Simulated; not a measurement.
**C2H8OSi: geometry relaxation**

- system: C2H8OSi
- method: RKS PBE0-D4/def2-TZVP

Figures and captions count atoms from 1; the log counts them from 0 in places.

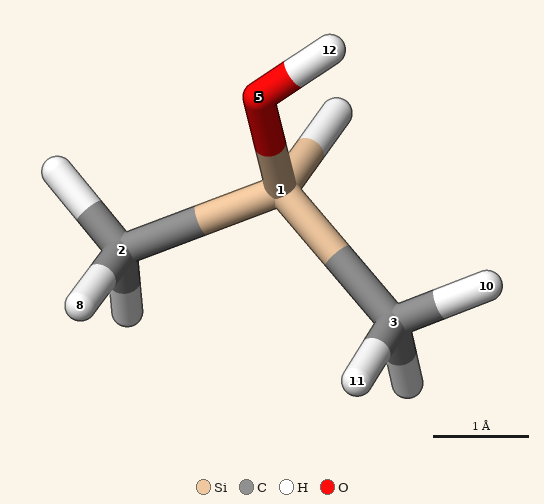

Fig. 1: The structure as given in the input (stick view, seen at a tilt; atoms are numbered from 1 in the order of the input). Bond lengths as drawn: C–H 1.09 Å, C–Si 1.86 to 1.87 Å, H–O 0.96 Å, H–Si 1.49 Å and O–Si 1.66 Å.

**Input file**
```yaml
crystal:
  periodic: [false, false, false]
  atoms:
    - {symbol: Si, position_ang: [-0.543527, 0.480011, 0.474418]}
    - {symbol: C, position_ang: [-0.709767, -1.325489, 0.877639]}
    - {symbol: C, position_ang: [-0.677962, 0.796255, -1.359481]}
    - {symbol: H, position_ang: [-1.609782, 1.267265, 1.165938]}
    - {symbol: O, position_ang: [0.941042, 0.934271, 1.055566]}
    - {symbol: H, position_ang: [-1.677562, -1.710494, 0.546035]}
    - {symbol: H, position_ang: [-0.627549, -1.492475, 1.953817]}
    - {symbol: H, position_ang: [0.074449, -1.904532, 0.383226]}
    - {symbol: H, position_ang: [-1.657923, 0.485977, -1.733444]}
    - {symbol: H, position_ang: [-0.557541, 1.857616, -1.592646]}
    - {symbol: H, position_ang: [0.087106, 0.240342, -1.907897]}
    - {symbol: H, position_ang: [1.161517, 1.865528, 1.025292]}
basis:
  gaussian: {orbitals: def2-TZVP}
hamiltonian: {xc: pbe0, dispersion: d4}
relax: {f_tol: 0.005, max_steps: 200}
```

Run as:
```bash
dft run in.yaml --threads 8 --pin off --events-out ev --progress --plain --max-ram 19148MiB
```

**What the program printed**
```
Functional definition: PBE0
  name "PBE0"
  cite "Adamo & Barone, J. Chem. Phys. 110, 6158 (1999) doi:10.1063/1.478522"
  cite "Perdew, Burke & Ernzerhof, Phys. Rev. Lett. 77, 3865 (1996) doi:10.1103/PhysRevLett.77.3865"
  parent pbe
  parameter a = 0.25
  parameter kappa = 0.804
  parameter beta = 0.06672455060314922
  exchange = (1 - a)*pbe_x(kappa = kappa, mu = beta*pi^2/3) + a*exact_x
  correlation = pbe_c(beta = beta)
1131 factors; their error is unknown
mean field evaluation 1: about -12112.4475 eV, gradient 8.0e1 eV
mean field evaluation 2: about -12104.6671 eV, gradient 9.9e1 eV
mean field evaluation 4: about -12124.8202 eV, gradient 4.3e0 eV
mean field evaluation 8: about -12124.8556 eV, gradient 2.6e-2 eV
mean field evaluation 16: about -12124.8852 eV, gradient 2.9e-5 eV
mean field -12124.88517710 eV, -445.5813117160 hartree, gradient 2.9e-5 eV, S^2 0.000000; 0 other end points of the search recorded, 0 dependent functions left out
the calculation of the forces begins
reference -12124.88520795 eV, -445.5813128497 hartree; 21, 21 occupied and 157, 157 virtual orbitals, 1131 factors
relax step   1: F+E_penalty+E_count = -12125.06320715 eV  Δ(F+E_penalty+E_count) = +0.000e0 eV  max|allowed force component| = 7.339e-2 eV/Å  Δτ_max = 0.0000 Å  (27 SCF iters, accepted)
these checks for a lower state are left out or cut short: starts, cluster_reference, orbital_swaps, neighbouring_geometries, increment
1131 factors; their error is unknown
mean field -12124.88526994 eV, -445.5813151279 hartree, gradient 9.7e-6 eV, S^2 0.000000; 0 other end points of the search recorded, 0 dependent functions left out
the calculation of the forces begins
reference -12124.88530079 eV, -445.5813162614 hartree; 21, 21 occupied and 157, 157 virtual orbitals, 1131 factors
relax step   2: F+E_penalty+E_count = -12125.06329527 eV  Δ(F+E_penalty+E_count) = -8.812e-5 eV  max|allowed force component| = 3.303e-2 eV/Å  Δτ_max = 0.0023 Å  (30 SCF iters, accepted)
these checks for a lower state are left out or cut short: starts, cluster_reference, orbital_swaps, neighbouring_geometries, increment
1131 factors; their error is unknown
mean field -12124.88529366 eV, -445.5813159995 hartree, gradient 1.1e-5 eV, S^2 0.000000; 0 other end points of the search recorded, 0 dependent functions left out
the calculation of the forces begins
reference -12124.88532450 eV, -445.5813171329 hartree; 21, 21 occupied and 157, 157 virtual orbitals, 1131 factors
relax step   3: F+E_penalty+E_count = -12125.06332839 eV  Δ(F+E_penalty+E_count) = -3.311e-5 eV  max|allowed force component| = 4.529e-3 eV/Å  Δτ_max = 0.0014 Å  (24 SCF iters, accepted)
1131 factors; their error is unknown
mean field evaluation 32: about -12124.8853 eV, gradient 1.4e-5 eV
```

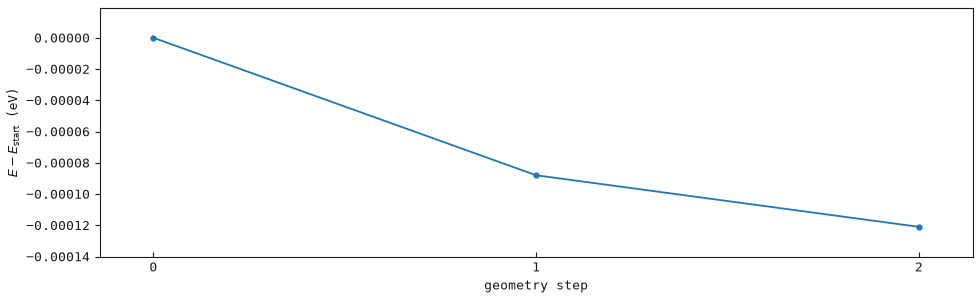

Fig. 2: Progress of the relaxation, step by step (the first geometry is step 0 here and step 1 in the log). The atoms keep their places after the best rigid fit (all moves are under 0.005 Å). Over 2 geometry steps the energy falls by next to nothing (0.0 eV). Largest force component: 0.073 eV/Å at the start, 0.0045 eV/Å at the end.

```
mean field -12124.88529366 eV, -445.5813159995 hartree, gradient 1.4e-5 eV, S^2 0.000000; 1 other end points of the search recorded, 0 dependent functions left out
the calculation of the forces begins
reference -12124.88532450 eV, -445.5813171329 hartree; 21, 21 occupied and 157, 157 virtual orbitals, 1131 factors
Total energy: -12125.06335923 eV, -445.5878597885 hartree
Atom 0 at    -0.540660     0.480568     0.475319 Å, force    -0.004380    -0.004336    -0.001550 eV/Å
Atom 1 at    -0.709544    -1.325266     0.877651 Å, force     0.000423    -0.000815    -0.000340 eV/Å
Atom 2 at    -0.678038     0.796249    -1.359027 Å, force     0.001978    -0.000173    -0.001201 eV/Å
Atom 3 at    -1.610711     1.265847     1.163514 Å, force    -0.000503     0.000095     0.000146 eV/Å
Atom 4 at     0.941396     0.934466     1.057049 Å, force     0.001078     0.004529     0.001953 eV/Å
Atom 5 at    -1.676683    -1.709793     0.543609 Å, force    -0.000219     0.000474    -0.000088 eV/Å
Atom 6 at    -0.630060    -1.492350     1.953998 Å, force    -0.000392    -0.000310     0.000349 eV/Å
Atom 7 at     0.075454    -1.905075     0.385404 Å, force     0.000040    -0.000127     0.000097 eV/Å
Atom 8 at    -1.658633     0.485889    -1.731266 Å, force    -0.001026     0.000122     0.000983 eV/Å
Atom 9 at    -0.558408     1.857686    -1.592373 Å, force    -0.000353     0.000505    -0.000311 eV/Å
Atom 10 at     0.085576     0.240788    -1.909885 Å, force    -0.000403     0.000163    -0.000290 eV/Å
Atom 11 at     1.162813     1.865265     1.024469 Å, force     0.003757    -0.000128     0.000251 eV/Å
Dipole moment:    -0.057451     0.143742    -0.161419 e Å
```

**Trajectory as extended XYZ (Å, eV, eV/Å), 3 frames, from step=1 to step=3**
```
12
Properties=species:S:1:pos:R:3:forces:R:3 step=1 energy=-12125.06321
Si   -0.5435    0.4800    0.4744    0.0734   0.0279   0.0343
C    -0.7098   -1.3255    0.8776   -0.0085  -0.0046  -0.0020
C    -0.6780    0.7963   -1.3595   -0.0089  -0.0024  -0.0041
H    -1.6098    1.2673    1.1659   -0.0092  -0.0044  -0.0067
O     0.9410    0.9343    1.0556   -0.0413  -0.0074  -0.0144
H    -1.6776   -1.7105    0.5460    0.0002  -0.0033  -0.0001
H    -0.6275   -1.4925    1.9538    0.0002   0.0013  -0.0013
H     0.0744   -1.9045    0.3832   -0.0009   0.0004   0.0007
H    -1.6579    0.4860   -1.7334    0.0004  -0.0002  -0.0040
H    -0.5575    1.8576   -1.5926    0.0000   0.0000   0.0008
H     0.0871    0.2403   -1.9079   -0.0030   0.0007  -0.0018
H     1.1615    1.8655    1.0253   -0.0022  -0.0080  -0.0014
12
Properties=species:S:1:pos:R:3:forces:R:3 step=2 energy=-12125.06329
Si   -0.5415    0.4804    0.4749    0.0327   0.0128   0.0175
C    -0.7098   -1.3253    0.8775   -0.0005  -0.0030   0.0000
C    -0.6784    0.7961   -1.3592    0.0013  -0.0003  -0.0035
H    -1.6105    1.2662    1.1641   -0.0020  -0.0002  -0.0005
O     0.9421    0.9346    1.0567   -0.0330  -0.0083  -0.0116
H    -1.6773   -1.7102    0.5447    0.0008   0.0015  -0.0004
H    -0.6290   -1.4921    1.9537    0.0002  -0.0008   0.0003
H     0.0748   -1.9046    0.3842    0.0002  -0.0014   0.0008
H    -1.6585    0.4856   -1.7326    0.0001  -0.0003   0.0021
H    -0.5584    1.8575   -1.5923    0.0002   0.0009  -0.0009
H     0.0861    0.2405   -1.9087   -0.0008   0.0007  -0.0029
H     1.1628    1.8657    1.0255    0.0009  -0.0016  -0.0009
12
Properties=species:S:1:pos:R:3:forces:R:3 step=3 energy=-12125.06333
Si   -0.5407    0.4806    0.4753   -0.0044  -0.0043  -0.0015
C    -0.7095   -1.3253    0.8777    0.0004  -0.0008  -0.0003
C    -0.6780    0.7962   -1.3590    0.0020  -0.0002  -0.0012
H    -1.6107    1.2658    1.1635   -0.0005   0.0001   0.0001
O     0.9414    0.9345    1.0570    0.0011   0.0045   0.0020
H    -1.6767   -1.7098    0.5436   -0.0002   0.0005  -0.0001
H    -0.6301   -1.4924    1.9540   -0.0004  -0.0003   0.0003
H     0.0755   -1.9051    0.3854    0.0000  -0.0001   0.0001
H    -1.6586    0.4859   -1.7313   -0.0010   0.0001   0.0010
H    -0.5584    1.8577   -1.5924   -0.0004   0.0005  -0.0003
H     0.0856    0.2408   -1.9099   -0.0004   0.0002  -0.0003
H     1.1628    1.8653    1.0245    0.0038  -0.0001   0.0003
```

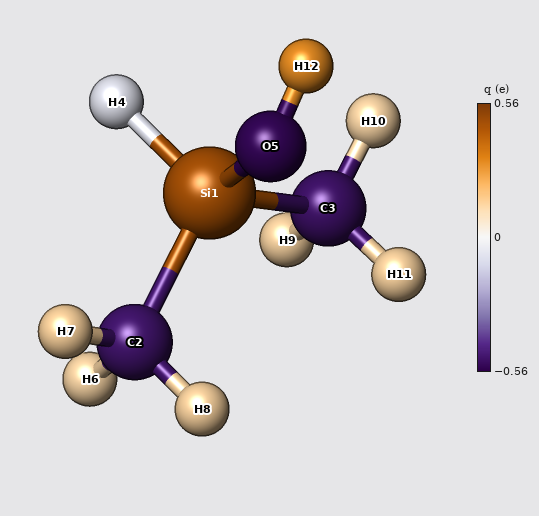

Fig. 3: Mulliken charges, as the colour of each atom (ball-and-stick view, seen at a tilt; atoms are numbered from 1 in the order of the input). By element: Si +0.47, C −0.50 to −0.49, H −0.07 to +0.31 and O −0.53 e.

**Results in brief**

- outcome: converged
- total energy: −12125.0634 eV
- mean-field energy: −12124.8853 eV
- dispersion energy: −0.1780 eV
- SCF solution under orbital rotations: stable
- largest force (length of the vector) at the end: 0.006 eV/Å
- dipole moment: 1.07 D
- hardware: 8 threads of Intel Xeon @ 2.50GHz, 180 GiB of memory available, shared host
- wall time: 12 s (CPU time 64 s)
- peak memory: 0.61 GiB
